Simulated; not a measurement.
# ε₂ of MgS: PBE, PBEsol and LDA compared

Niningerite (MgS), cubic, space group Fm3̄m (No. 225), with a = 5.203 Å. The same cell was run with PBE, PBEsol and LDA on 12 × 12 × 12 k-points with the bands interpolated in between, from independent transitions between the bands. The plot shows ε₂.

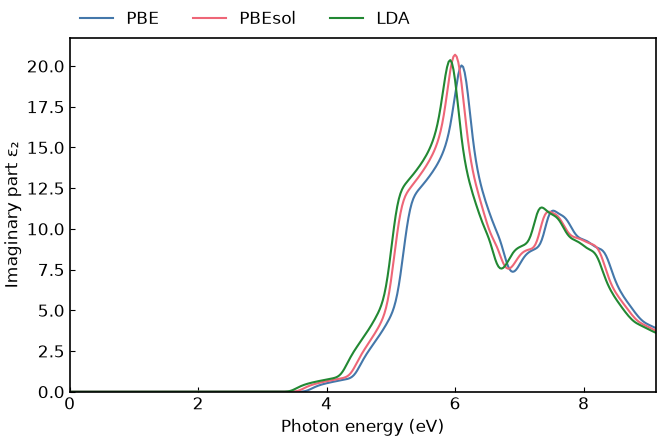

| functional | smallest vertical gap (eV) | ε∞ | one peak of ε₂ (eV) |
| --- | --- | --- | --- |
| PBE | 3.72 | 5.90 | 6.1 |
| PBEsol | 3.59 | 6.07 | 6.0 |
| LDA | 3.48 | 6.18 | 5.9 |

PBE opens the widest vertical gap, 3.72 eV, 0.24 eV more than LDA, and has the lowest ε∞. Moved up by 0.20 eV, the curve of LDA stays within 5 % of the tallest peak from that of PBE. The attraction between electron and hole is left out; it would move strength to lower energies. Local fields are left out. With PBE the smallest gap of all, 2.79 eV, is indirect; the weak absorption that sets in there needs phonons and is missing here. All of these functionals as a rule give too small a gap.

Values given without a source come from calculations.

What the underlying runs cost (SCF, optical response and bands, MgS, 2 atoms, k-mesh 7×7×7, cutoff 420 eV, dense mesh 12×12×12), all on 4 threads of Arm Neoverse V2, shared host:

| level | wall time |
| --- | --- |
| PBEsol | 3.5 s |
| LDA | 3.5 s |
| PBE | 3.4 s |
